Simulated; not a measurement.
**Geometry relaxation of Lu$_{2}$Sc$_{3}$N (part 1 of 2)**

Lu$_{2}$Sc$_{3}$N (P-6m2, 6 atoms in the cell), computed with DFT PBE, scalar-relativistic, plane waves, PAW, no spin polarisation.

The structure was made by a generator, so it may or may not be a known phase. Figures and captions count atoms from 1; the log counts them from 0 in places.

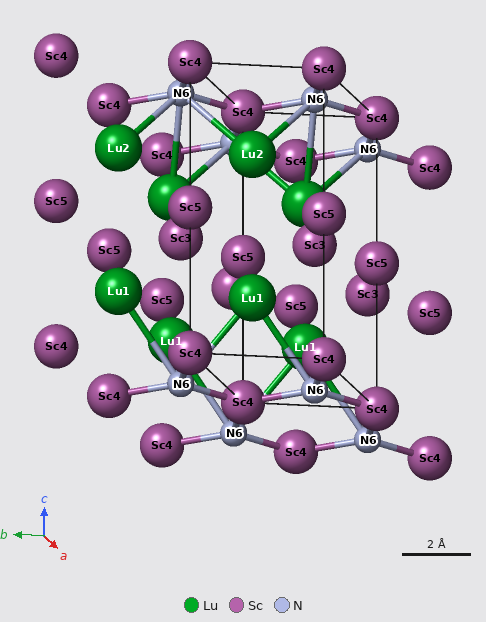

Fig. 1: The starting structure (ball-and-stick view of the cell of the calculation, repeated 2 × 2 × 1, seen at an oblique angle; atoms are numbered from 1 in the order of the input).

**Summary**

| quantity | value |
| --- | --- |
| outcome | converged |
| space group (tolerance 0.01 Å) | P-6m2 (187) |
| electrons treated | 88 |
| free energy | −36253.3786 eV |
| Fermi energy | 11.736 eV |
| gap on the k-point mesh | none (metallic) |
| pressure | 0.00 GPa |
| final volume | 133.07 Å³ |
| largest force (length of the vector) at the end | under 0.001 eV/Å |
| final cell | a = 4.010 Å, b = 4.010 Å, c = 9.555 Å, α = 90.00°, β = 90.00°, γ = 120.00° |
| hardware | 1 thread of Arm Neoverse V2, 24 GiB of memory available, shared host |
| wall time | 5 min |
| peak memory | 0.58 GiB |

**The input**
```yaml
crystal:
  lattice:
    - [4.0215348228, 0.0, 0.0]
    - [-2.0107674114, 3.4827513188, 0.0]
    - [0.0, 0.0, 9.4559927174]
  atoms:
    - { symbol: Lu, position: [0.3333333333, 0.6666666667, 0.253284244] }
    - { symbol: Lu, position: [0.3333333333, 0.6666666667, 0.746715756] }
    - { symbol: Sc, position: [0.6666666667, 0.3333333333, 0.5] }
    - { symbol: Sc, position: [0.0, 0.0, 0.0] }
    - { symbol: Sc, position: [0.0, 0.0, 0.5] }
    - { symbol: "N", position: [0.6666666667, 0.3333333333, 0.0] }
basis:
  ecutwfc: 420
kpoints:
  mp_grid: { grid: [12, 12, 4] }
hamiltonian:
  xc: pbe
scf:
  occupations: { method: gaussian, width: 0.1 }
output:
  forces: true
  stress: true
  eigenvalues: true
  write_density: true
  write_potential: true
  elf: true
  volumetric_format: npy
relax:
  adjacent_minimum: "off"
  f_tol: 0.01
  max_steps: 80
  cell: { stress_tol: 0.05 }
```

Run as:
```bash
dft run input.yaml --threads 1 --pin off --max-ram 2560MiB --backend cpu --events-out ev --progress --plain --runs-dir out
```

**Log**
```
Engine: dft, aarch64-unknown-linux-gnu
Pseudopotentials: kind: paw
Pseudopotential: Lu, paw, valence charge 25, recommended cutoff 420 eV (normal), Lu.paw
Pseudopotential: Sc, paw, valence charge 11, recommended cutoff 420 eV (normal), Sc.paw
Pseudopotential: N, paw, valence charge 5, recommended cutoff 420 eV (normal), N.paw
Functional definition: PBE
  parameter kappa = 0.804
  parameter beta = 0.06672455060314922
  exchange = pbe_x(kappa = kappa, mu = beta*pi^2/3)
  correlation = pbe_c(beta = beta)
Crystal: 6 atoms, lattice volume = 132.441 Å³
Basis set: ecut = 420 eV, 2611 PW (Γ), exchange–correlation on 54×54×128 points (8 copies of the dense FFT grid, shifted against one another)
Bands: 53, of which v1, the nominal top of the filled ones, is band 44 counted from 1 (43 counted from 0)
Symmetry: 12 space group operations
Space group: P-6m2 (ITA 187), of the structure as read, at distance tolerance 5.1e-5 Å
k-points: 57 of 576 (time reversal used)
Non-local potential: Lu, projectors of the file, l = 0: 3, l = 1: 2, l = 2: 2, l = 3: 3
Non-local potential: Sc, projectors of the file, l = 0: 3, l = 1: 2, l = 2: 3, l = 3: 1
Non-local potential: N, projectors of the file, l = 0: 2, l = 1: 2, l = 2: 1
PAW form: soft (Blöchl's): semilocal exchange-correlation on the pseudo side does not see the compensation charge
PAW one-centre angular grid: Lu, 590 points (default); XC on 64 Gauss nodes
PAW one-centre angular grid: Sc, 590 points (default); XC on 64 Gauss nodes
PAW one-centre angular grid: N, 110 points (default); XC on 64 Gauss nodes
Initial density: superposition of atomic densities (neutral atoms: chi_scale 0, normalization atom), corrected by the library's trained network
Initial wavefunctions: pseudopotential atomic-orbital guess
Functional: x = pbe(κ = 0.804, μ = 0.2195149727645171), c = pbe(β = 0.06672455060314922)
SCF iter   1: F=—  HF=-36253.474623 eV  |F-HF|=—  |Δ(HF+E_count)|=         —  Δρ=1.37e-2  dr2=1.22e0  ethr=1.77e-3  ⟨swp⟩=8.3  Hψ=12650  notcnv=0
preconditioner: auto → Kerker (q_TF=auto, 2.549 Å⁻¹)  [metal: Δε(μ)=0.034 eV  Ē_g=5.561 eV  σ=0.100 eV  W_gap=0.19  n_scr=36 (ndim 8)  ℏωp=22.4 eV  f_vac=0.000  D(μ)=4.10/eV (n_scr^D=36)]
SCF iter   2: F=—  HF=-36253.423357 eV  |F-HF|=—  |Δ(HF+E_count)|=   5.13e-2  Δρ=7.69e-3  dr2=4.40e-1  ethr=1.39e-3  ⟨swp⟩=2.1  Hψ=4163  notcnv=0  defer=50
SCF iter   3: F=—  HF=-36253.440808 eV  |F-HF|=—  |Δ(HF+E_count)|=   1.75e-2  Δρ=5.41e-3  dr2=9.07e-2  ethr=5.00e-4  ⟨swp⟩=2.4  Hψ=5487  notcnv=0  defer=106
SCF iter   4: F=—  HF=-36253.383111 eV  |F-HF|=—  |Δ(HF+E_count)|=   5.77e-2  Δρ=2.77e-3  dr2=1.16e-2  ethr=1.03e-4  ⟨swp⟩=2.4  Hψ=4706  notcnv=0  defer=134
SCF iter   5: F=—  HF=-36253.382859 eV  |F-HF|=—  |Δ(HF+E_count)|=   2.52e-4  Δρ=2.26e-3  dr2=9.32e-3  ethr=1.32e-5  ⟨swp⟩=3.0  Hψ=6436  notcnv=0  defer=134
SCF iter   6: F=—  HF=-36253.377993 eV  |F-HF|=—  |Δ(HF+E_count)|=   4.87e-3  Δρ=5.73e-4  dr2=1.13e-3  ethr=1.06e-5  ⟨swp⟩=2.2  Hψ=5396  notcnv=0  defer=125
SCF iter   7: F=—  HF=-36253.377848 eV  |F-HF|=—  |Δ(HF+E_count)|=   1.45e-4  Δρ=2.10e-4  dr2=1.13e-4  ethr=1.28e-6  ⟨swp⟩=2.2  Hψ=5429  notcnv=0  defer=125
SCF iter   8: F=—  HF=-36253.377818 eV  |F-HF|=—  |Δ(HF+E_count)|=   2.99e-5  Δρ=1.62e-4  dr2=6.28e-5  ethr=1.28e-7  ⟨swp⟩=2.3  Hψ=5084  notcnv=0  defer=125
SCF iter   9: F=—  HF=-36253.377752 eV  |F-HF|=—  |Δ(HF+E_count)|=   6.67e-5  Δρ=6.20e-5  dr2=8.64e-6  ethr=7.13e-8  ⟨swp⟩=2.2  Hψ=5483  notcnv=0  defer=125
SCF iter  10: F=—  HF=-36253.377550 eV  |F-HF|=—  |Δ(HF+E_count)|=   2.01e-4  Δρ=2.21e-5  dr2=9.14e-7  ethr=9.82e-9  ⟨swp⟩=2.0  Hψ=5351  notcnv=0  defer=125
SCF iter  11: F=-36253.377550 eV  HF=-36253.377550 eV  |F-HF|=2.70e-8  |Δ(HF+E_count)|=   7.06e-8  Δρ=4.96e-6  dr2=4.20e-8  ethr=1.14e-10  ⟨swp⟩=18.7  Hψ=32624  notcnv=0
SCF 1 converged in 11 iterations: F = -36253.377550 eV  dr2 = 4.20e-8
  greatest PAW one-centre occupation: 0.998 electrons in one spin orbital (limit 2), on the Sc atom at site 3 (counted from 0), in its partial waves of l = 0
relax step   1: F+E_penalty+E_count = -36253.37755017 eV  Δ(F+E_penalty+E_count) = +0.000e0 eV  max|allowed force component| = 2.963e-2 eV/Å  Δτ_max = 0.0000 Å  P = +0.092 GPa  Ω = 132.441 Å³  (11 SCF iters, dr2 threshold 1.00e-7 eV, accepted)
Crystal: 6 atoms, lattice volume = 132.798 Å³
Initial density: handed on by an earlier stage of this run
Initial wavefunctions: those handed on with the density
iter 1 solved again at ethr=8.77e-5 eV; its pass at ethr=3.10e-3 eV (dr2=7.72e-2 eV) is discarded
SCF iter   1: F=—  HF=-36253.381371 eV  |F-HF|=—  |Δ(HF+E_count)|=         —  Δρ=2.36e-3  dr2=7.65e-2  ethr=8.77e-5  ⟨swp⟩=1.4  Hψ=11937  notcnv=0
preconditioner: auto → Kerker (q_TF=auto, 2.547 Å⁻¹)  [metal: Δε(μ)=0.002 eV  Ē_g=5.546 eV  σ=0.100 eV  W_gap=0.01  n_scr=36 (ndim 8)  ℏωp=22.3 eV  f_vac=0.000  D(μ)=7.73/eV (n_scr^D=80)]
SCF iter   2: F=—  HF=-36253.379165 eV  |F-HF|=—  |Δ(HF+E_count)|=   2.21e-3  Δρ=1.19e-3  dr2=2.19e-2  ethr=8.69e-5  ⟨swp⟩=2.1  Hψ=4024  notcnv=0
SCF iter   3: F=—  HF=-36253.378447 eV  |F-HF|=—  |Δ(HF+E_count)|=   7.18e-4  Δρ=7.17e-4  dr2=6.94e-3  ethr=2.49e-5  ⟨swp⟩=2.0  Hψ=3908  notcnv=0
SCF iter   4: F=—  HF=-36253.377938 eV  |F-HF|=—  |Δ(HF+E_count)|=   5.09e-4  Δρ=3.10e-4  dr2=2.00e-4  ethr=7.88e-6  ⟨swp⟩=1.9  Hψ=4342  notcnv=0
SCF iter   5: F=—  HF=-36253.377940 eV  |F-HF|=—  |Δ(HF+E_count)|=   1.85e-6  Δρ=1.99e-4  dr2=4.60e-5  ethr=2.27e-7  ⟨swp⟩=3.0  Hψ=6190  notcnv=0
SCF iter   6: F=—  HF=-36253.377708 eV  |F-HF|=—  |Δ(HF+E_count)|=   2.32e-4  Δρ=4.84e-5  dr2=4.46e-6  ethr=5.23e-8  ⟨swp⟩=2.8  Hψ=6652  notcnv=0
SCF iter   7: F=—  HF=-36253.377706 eV  |F-HF|=—  |Δ(HF+E_count)|=   1.96e-6  Δρ=2.30e-5  dr2=1.14e-6  ethr=5.07e-9  ⟨swp⟩=2.0  Hψ=5504  notcnv=0
SCF iter   8: F=-36253.377705 eV  HF=-36253.377706 eV  |F-HF|=7.27e-8  |Δ(HF+E_count)|=   8.19e-7  Δρ=8.15e-6  dr2=8.39e-8  ethr=1.81e-10  ⟨swp⟩=12.9  Hψ=33632  notcnv=0
SCF 2 converged in 8 iterations: F = -36253.377705 eV  dr2 = 8.39e-8
relax step   2: F+E_penalty+E_count = -36253.37770545 eV  Δ(F+E_penalty+E_count) = -1.553e-4 eV  max|allowed force component| = 2.484e-2 eV/Å  Δτ_max = 0.0079 Å  P = -0.084 GPa  Ω = 132.798 Å³  energy of the carried Pulay correction = -2.238e-4 eV  (8 SCF iters, dr2 threshold 1.60e-7 eV, accepted)
Crystal: 6 atoms, lattice volume = 132.747 Å³
iter 1 solved again at ethr=6.89e-6 eV; its pass at ethr=3.10e-3 eV (dr2=6.06e-3 eV) is discarded
SCF iter   1: F=—  HF=-36253.378434 eV  |F-HF|=—  |Δ(HF+E_count)|=         —  Δρ=7.15e-4  dr2=6.04e-3  ethr=6.89e-6  ⟨swp⟩=1.1  Hψ=11641  notcnv=0
preconditioner: auto → Kerker (q_TF=auto, 2.548 Å⁻¹)  [metal: Δε(μ)=0.018 eV  Ē_g=5.547 eV  σ=0.100 eV  W_gap=0.10  n_scr=36 (ndim 8)  ℏωp=22.3 eV  f_vac=0.000  D(μ)=7.23/eV (n_scr^D=56)]
SCF iter   2: F=—  HF=-36253.378260 eV  |F-HF|=—  |Δ(HF+E_count)|=   1.74e-4  Δρ=4.01e-4  dr2=1.78e-3  ethr=6.86e-6  ⟨swp⟩=1.4  Hψ=3085  notcnv=0
SCF iter   3: F=—  HF=-36253.378205 eV  |F-HF|=—  |Δ(HF+E_count)|=   5.56e-5  Δρ=2.45e-4  dr2=6.72e-4  ethr=2.02e-6  ⟨swp⟩=2.0  Hψ=4519  notcnv=0
SCF iter   4: F=—  HF=-36253.378149 eV  |F-HF|=—  |Δ(HF+E_count)|=   5.56e-5  Δρ=1.18e-4  dr2=1.39e-5  ethr=7.64e-7  ⟨swp⟩=2.5  Hψ=4269  notcnv=0
SCF iter   5: F=—  HF=-36253.377954 eV  |F-HF|=—  |Δ(HF+E_count)|=   1.96e-4  Δρ=5.27e-5  dr2=7.37e-6  ethr=1.58e-8  ⟨swp⟩=3.0  Hψ=6239  notcnv=0
SCF iter   6: F=—  HF=-36253.377953 eV  |F-HF|=—  |Δ(HF+E_count)|=   4.15e-7  Δρ=2.21e-5  dr2=7.69e-7  ethr=8.38e-9  ⟨swp⟩=2.0  Hψ=5147  notcnv=0
SCF iter   7: F=—  HF=-36253.377953 eV  |F-HF|=—  |Δ(HF+E_count)|=   4.22e-7  Δρ=9.68e-6  dr2=1.96e-7  ethr=8.73e-10  ⟨swp⟩=2.8  Hψ=6532  notcnv=0
SCF iter   8: F=-36253.377953 eV  HF=-36253.377953 eV  |F-HF|=1.99e-8  |Δ(HF+E_count)|=   1.20e-8  Δρ=5.22e-6  dr2=3.28e-8  ethr=4.38e-11  ⟨swp⟩=10.9  Hψ=29632  notcnv=0
SCF 3 converged in 8 iterations: F = -36253.377953 eV  dr2 = 3.28e-8
relax step   3: F+E_penalty+E_count = -36253.37795272 eV  Δ(F+E_penalty+E_count) = -2.473e-4 eV  max|allowed force component| = 9.921e-3 eV/Å  Δτ_max = 0.0036 Å  P = -0.024 GPa  Ω = 132.747 Å³  energy of the carried Pulay correction = -1.922e-4 eV  (8 SCF iters, dr2 threshold 3.86e-8 eV, accepted)
Crystal: 6 atoms, lattice volume = 132.803 Å³
iter 1 solved again at ethr=6.66e-6 eV; its pass at ethr=3.10e-3 eV (dr2=5.86e-3 eV) is discarded
SCF iter   1: F=—  HF=-36253.378715 eV  |F-HF|=—  |Δ(HF+E_count)|=         —  Δρ=9.21e-4  dr2=5.91e-3  ethr=6.66e-6  ⟨swp⟩=2.1  Hψ=14429  notcnv=0
preconditioner: auto → Kerker (q_TF=auto, 2.547 Å⁻¹)  [metal: Δε(μ)=0.017 eV  Ē_g=5.550 eV  σ=0.100 eV  W_gap=0.10  n_scr=36 (ndim 8)  ℏωp=22.3 eV  f_vac=0.000  D(μ)=7.31/eV (n_scr^D=56)]
SCF iter   2: F=—  HF=-36253.378458 eV  |F-HF|=—  |Δ(HF+E_count)|=   2.57e-4  Δρ=4.70e-4  dr2=1.76e-3  ethr=6.66e-6  ⟨swp⟩=1.0  Hψ=3021  notcnv=0
SCF iter   3: F=—  HF=-36253.378385 eV  |F-HF|=—  |Δ(HF+E_count)|=   7.23e-5  Δρ=1.38e-4  dr2=2.31e-5  ethr=2.00e-6  ⟨swp⟩=2.0  Hψ=4671  notcnv=0
SCF iter   4: F=—  HF=-36253.378195 eV  |F-HF|=—  |Δ(HF+E_count)|=   1.91e-4  Δρ=9.22e-5  dr2=9.20e-6  ethr=2.62e-8  ⟨swp⟩=3.0  Hψ=6976  notcnv=0
SCF iter   5: F=—  HF=-36253.378188 eV  |F-HF|=—  |Δ(HF+E_count)|=   6.52e-6  Δρ=3.57e-5  dr2=2.97e-6  ethr=1.05e-8  ⟨swp⟩=2.6  Hψ=6645  notcnv=0
SCF iter   6: F=—  HF=-36253.378187 eV  |F-HF|=—  |Δ(HF+E_count)|=   1.09e-6  Δρ=1.36e-5  dr2=3.69e-7  ethr=3.38e-9  ⟨swp⟩=2.1  Hψ=4605  notcnv=0
SCF iter   7: F=—  HF=-36253.378187 eV  |F-HF|=—  |Δ(HF+E_count)|=   9.26e-8  Δρ=4.84e-6  dr2=4.17e-8  ethr=4.19e-10  ⟨swp⟩=2.6  Hψ=5884  notcnv=0
SCF iter   8: F=-36253.378187 eV  HF=-36253.378187 eV  |F-HF|=2.26e-9  |Δ(HF+E_count)|=   4.74e-9  Δρ=1.33e-6  dr2=3.19e-9  ethr=1.11e-11  ⟨swp⟩=12.6  Hψ=28248  notcnv=0
SCF 4 converged in 8 iterations: F = -36253.378187 eV  dr2 = 3.19e-9
relax step   4: F+E_penalty+E_count = -36253.37818706 eV  Δ(F+E_penalty+E_count) = -2.343e-4 eV  max|allowed force component| = 2.886e-3 eV/Å  Δτ_max = 0.0059 Å  P = +0.044 GPa  Ω = 132.803 Å³  energy of the carried Pulay correction = -2.270e-4 eV  (8 SCF iters, dr2 threshold 9.75e-9 eV, accepted)
Crystal: 6 atoms, lattice volume = 133.070 Å³
iter 1 solved again at ethr=2.87e-6 eV; its pass at ethr=3.10e-3 eV (dr2=2.52e-3 eV) is discarded
SCF iter   1: F=—  HF=-36253.378461 eV  |F-HF|=—  |Δ(HF+E_count)|=         —  Δρ=5.94e-4  dr2=2.45e-3  ethr=2.87e-6  ⟨swp⟩=2.2  Hψ=14746  notcnv=0
preconditioner: auto → Kerker (q_TF=auto, 2.547 Å⁻¹)  [metal: Δε(μ)=0.005 eV  Ē_g=5.555 eV  σ=0.100 eV  W_gap=0.03  n_scr=36 (ndim 8)  ℏωp=22.3 eV  f_vac=0.000  D(μ)=7.58/eV (n_scr^D=80)]
SCF iter   2: F=—  HF=-36253.378345 eV  |F-HF|=—  |Δ(HF+E_count)|=   1.16e-4  Δρ=2.76e-4  dr2=7.76e-4  ethr=2.78e-6  ⟨swp⟩=1.2  Hψ=3076  notcnv=0
SCF iter   3: F=—  HF=-36253.378324 eV  |F-HF|=—  |Δ(HF+E_count)|=   2.12e-5  Δρ=1.25e-4  dr2=2.75e-5  ethr=8.82e-7  ⟨swp⟩=2.0  Hψ=4827  notcnv=0
SCF iter   4: F=—  HF=-36253.378125 eV  |F-HF|=—  |Δ(HF+E_count)|=   1.99e-4  Δρ=8.73e-5  dr2=1.34e-5  ethr=3.13e-8  ⟨swp⟩=3.0  Hψ=6654  notcnv=0
SCF iter   5: F=—  HF=-36253.378124 eV  |F-HF|=—  |Δ(HF+E_count)|=   1.59e-6  Δρ=3.95e-5  dr2=6.72e-6  ethr=1.52e-8  ⟨swp⟩=2.0  Hψ=4625  notcnv=0
SCF iter   6: F=—  HF=-36253.378123 eV  |F-HF|=—  |Δ(HF+E_count)|=   6.53e-7  Δρ=1.60e-5  dr2=4.47e-7  ethr=7.64e-9  ⟨swp⟩=2.0  Hψ=4358  notcnv=0
SCF iter   7: F=—  HF=-36253.378123 eV  |F-HF|=—  |Δ(HF+E_count)|=   2.58e-8  Δρ=6.07e-6  dr2=7.06e-8  ethr=5.08e-10  ⟨swp⟩=2.3  Hψ=5465  notcnv=0
SCF iter   8: F=-36253.378123 eV  HF=-36253.378123 eV  |F-HF|=1.31e-8  |Δ(HF+E_count)|=   1.07e-8  Δρ=2.84e-6  dr2=1.54e-8  ethr=1.89e-11  ⟨swp⟩=12.8  Hψ=28335  notcnv=0
SCF 5 converged in 8 iterations: F = -36253.378123 eV  dr2 = 1.54e-8
relax step   5: F+E_penalty+E_count = -36253.37812281 eV  Δ(F+E_penalty+E_count) = +6.424e-5 eV  max|allowed force component| = 4.594e-4 eV/Å  Δτ_max = 0.0032 Å  P = +0.000 GPa  Ω = 133.070 Å³  energy of the carried Pulay correction = -3.938e-4 eV  (8 SCF iters, dr2 threshold 1.67e-8 eV, accepted)
Initial wavefunctions: pseudopotential atomic-orbital guess (no wavefunctions were taken with the density)
iter 1 solved again at ethr=3.33e-7 eV; its pass at ethr=3.10e-3 eV (dr2=2.93e-4 eV) is discarded
SCF iter   1: F=—  HF=-36253.378725 eV  |F-HF|=—  |Δ(HF+E_count)|=         —  Δρ=3.84e-5  dr2=4.39e-7  ethr=3.33e-7  ⟨swp⟩=4.1  Hψ=23584  notcnv=0
preconditioner: auto → Kerker (q_TF=auto, 2.547 Å⁻¹)  [metal: Δε(μ)=0.004 eV  Ē_g=5.553 eV  σ=0.100 eV  W_gap=0.02  n_scr=36 (ndim 8)  ℏωp=22.3 eV  f_vac=0.000  D(μ)=7.51/eV (n_scr^D=68)]
SCF iter   2: F=—  HF=-36253.378552 eV  |F-HF|=—  |Δ(HF+E_count)|=   1.73e-4  Δρ=2.04e-5  dr2=1.11e-7  ethr=4.99e-10  ⟨swp⟩=3.5  Hψ=8280  notcnv=0
SCF iter   3: F=—  HF=-36253.378553 eV  |F-HF|=—  |Δ(HF+E_count)|=   1.03e-6  Δρ=1.24e-5  dr2=2.77e-8  ethr=1.26e-10  ⟨swp⟩=3.0  Hψ=6079  notcnv=0
SCF iter   4: F=—  HF=-36253.378554 eV  |F-HF|=—  |Δ(HF+E_count)|=   5.23e-7  Δρ=6.58e-6  dr2=9.78e-9  ethr=3.15e-11  ⟨swp⟩=2.0  Hψ=5282  notcnv=0
SCF iter   5: F=—  HF=-36253.378554 eV  |F-HF|=—  |Δ(HF+E_count)|=   1.81e-7  Δρ=1.41e-6  dr2=1.09e-9  ethr=1.11e-11  ⟨swp⟩=2.0  Hψ=4481  notcnv=0
SCF iter   6: F=—  HF=-36253.378554 eV  |F-HF|=—  |Δ(HF+E_count)|=   6.20e-9  Δρ=2.66e-7  dr2=1.38e-10  ethr=1.24e-12  ⟨swp⟩=2.0  Hψ=5432  notcnv=0
SCF iter   7: F=-36253.378554 eV  HF=-36253.378554 eV  |F-HF|=7.28e-12  |Δ(HF+E_count)|=  7.28e-12  Δρ=8.60e-8  dr2=2.62e-11  ethr=1.00e-12  ⟨swp⟩=9.2  Hψ=21158  notcnv=0
SCF 6 converged in 7 iterations: F = -36253.378554 eV  dr2 = 2.62e-11
relax step   6: F+E_penalty+E_count = -36253.37855372 eV  Δ(F+E_penalty+E_count) = -4.309e-4 eV  max|allowed force component| = 3.831e-4 eV/Å  Δτ_max = 0.0000 Å  P = +0.004 GPa  Ω = 133.070 Å³  stress off target by 2.10e-2 GPa  SCF on the basis re-selected at this cell (its energy is not comparable with the rows above)  (7 SCF iters)
```
